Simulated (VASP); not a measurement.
## Electronic structure of SnSe₂ in real space

```
Sn Se
1.0
     3.62434    0.00000    0.00000
    -1.81217    3.13877    0.00000
     0.00000    0.00000    6.02691
Sn Se
1 2
Direct
  0.00000 0.00000 0.00000
  0.33333 0.66667 0.26513
  0.66667 0.33333 0.73487
```

Space group P-3m1; not relaxed (largest force 0.7 eV/Å); computed pressure about 10 GPa in this cell.

Method: Kohn-Sham DFT of a periodic cell, PBE with D3(BJ), VASP PAW PBE potentials, recommended (VASP).

The density is the valence pseudo-density of a PAW calculation; it isn't the true density close to the nuclei.

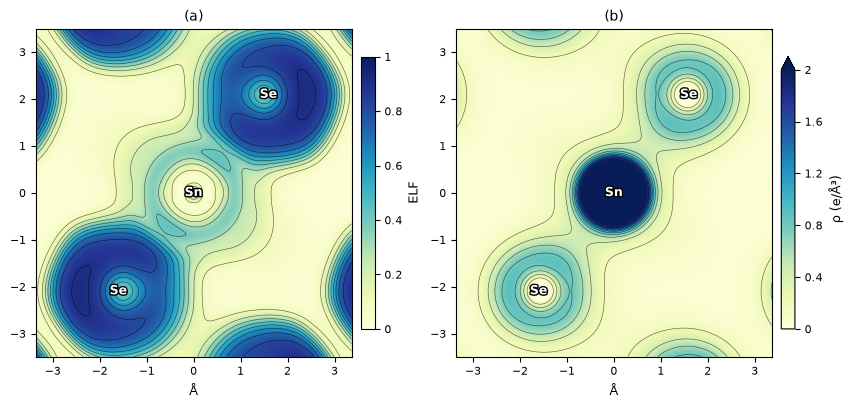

Figure 1. (a) electron localisation function; (b) valence charge density (pseudo) on the (110) plane of the conventional cell.

Interpret the plot.

Answer. The plane passes through Sn and Se nuclei. Sn–Se (2.63 Å): the density is about 0.44 e/Å³ at the midpoint; the ELF is about 0.60 at the midpoint and 0.40 at its lowest between the atoms. Between the atoms the lowest density in this plane is 0.01 e/Å³. The ELF also peaks beside Se, away from the bonds: lone-pair regions.

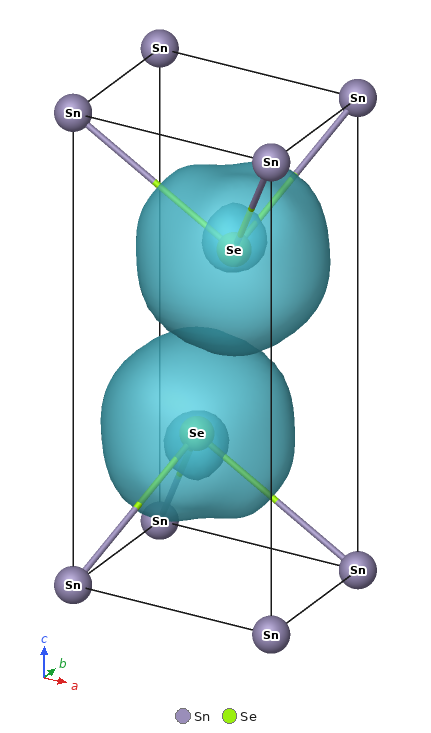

Figure 2. Isosurface of the ELF at 0.7 (cyan), seen slightly off an axis. Only the valence region is drawn (cores and ρ < 0.01 e/Å³ removed). Sticks mark near contacts.

What do the ELF domains correspond to?

Answer. The surface consists of two regions wrapped around Se (the valence shell of each), counted in one cell of 3 atoms. Regions shared between cells count once.

Metal or insulator at this level of theory?

Answer. It is gapped, with a Kohn–Sham gap of 0.44 eV on the k-point mesh, an upper bound to the gap of this method.

The PBE+D3(BJ) single point behind this (3 atoms in its input) took 55 s of wall time on one MPI rank of Intel Xeon 6975P-C (Granite Rapids). The command was `mpirun -np 1 vasp_std > vasp.out`. The host was shared, so the time is rough.
